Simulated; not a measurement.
# F vacancy in InF₃: how the atoms around it move

An F vacancy in InF₃, a crystal with space group R3̄c: charge state +1, in a supercell of 63 atoms. The atoms were relaxed with PBEsol.

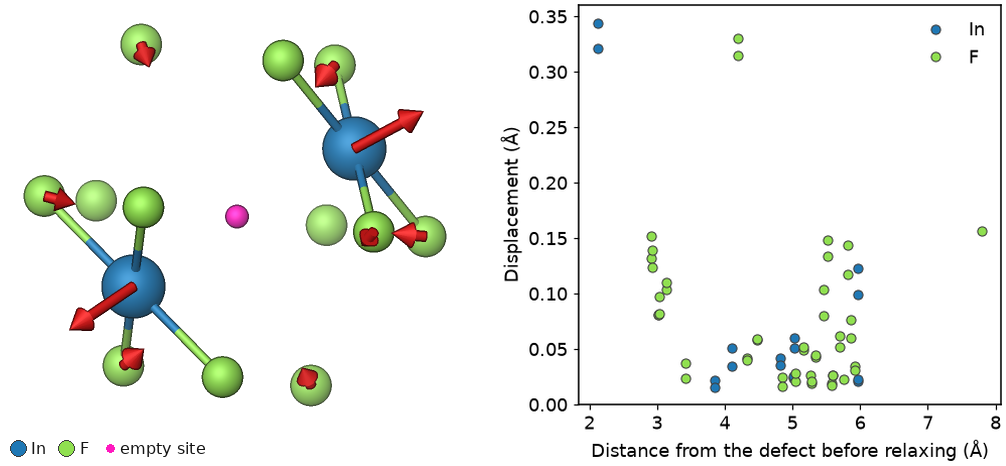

Left: the surroundings of the defect before relaxing, with arrows 4 times as long as the displacements. Right: how far each atom moves.

The nearest neighbours of the empty site are two In. Their distance from it grows from 2.12 to 2.45 Å on average. The largest displacement is 0.34 Å; beyond 5.4 Å, half the shortest distance between a defect and its periodic image, no atom moves by more than 0.16 Å.

The run (relaxation of atoms, PBEsol, In16F47, 63 atoms, charge +1, k-mesh 1×1×1, cutoff 420 eV) took 76 s on 4 threads of Intel Xeon Platinum 8488C (Sapphire Rapids), shared host.
